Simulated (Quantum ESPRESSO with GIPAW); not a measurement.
# ¹⁵N powder pattern of SbNS₂Cl₆ at rest

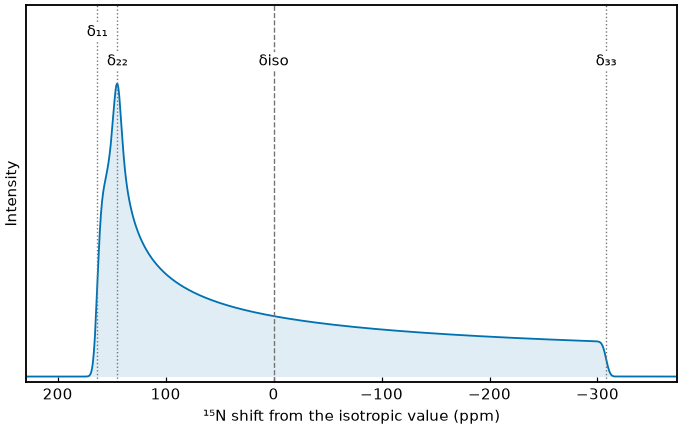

SbNS₂Cl₆ (space group Immm, No. 71). GIPAW with PBE, as programmed for Quantum ESPRESSO, gave the shielding tensors, with the atoms as given. The plot shows what the N site would give in a powder that doesn't spin, from the shielding tensor alone; couplings to other nuclei are left out, and 6.7 ppm of broadening is added. No reference line is used, so all values count from the isotropic shift.

Each N atom has two S at 1.46 Å. The pattern begins at δ₁₁ = 163.4 ppm, peaks at δ₂₂ = 144.7 ppm and ends at δ₃₃ = −308.1 ppm: the shifts with the field along each of the tensor's own axes. The span is 471.5 ppm. Fast spinning at the magic angle would gather all this into one line at zero, the mean of the three. No spin–orbit coupling is included, which matters for Sb and for light atoms bound to it.

Values given without a source come from calculations.

Measured cost of this study's runs, whether or not they are used above (PBE, SbS2NCl6, 10 atoms, k-mesh 3×3×3, cutoff 55 Ry), all on 4 MPI ranks of Arm Neoverse V2, shared host:

| program | run | wall time |
| --- | --- | --- |
| Quantum ESPRESSO's pw.x | SCF | 50 s |
| Quantum ESPRESSO's gipaw.x | NMR shieldings | 8.4 min |

Each time is that of one step. Some steps read the files of earlier runs, which need not all be listed here.

[This study's Quantum ESPRESSO runs used a patched development version (8.0dev).]
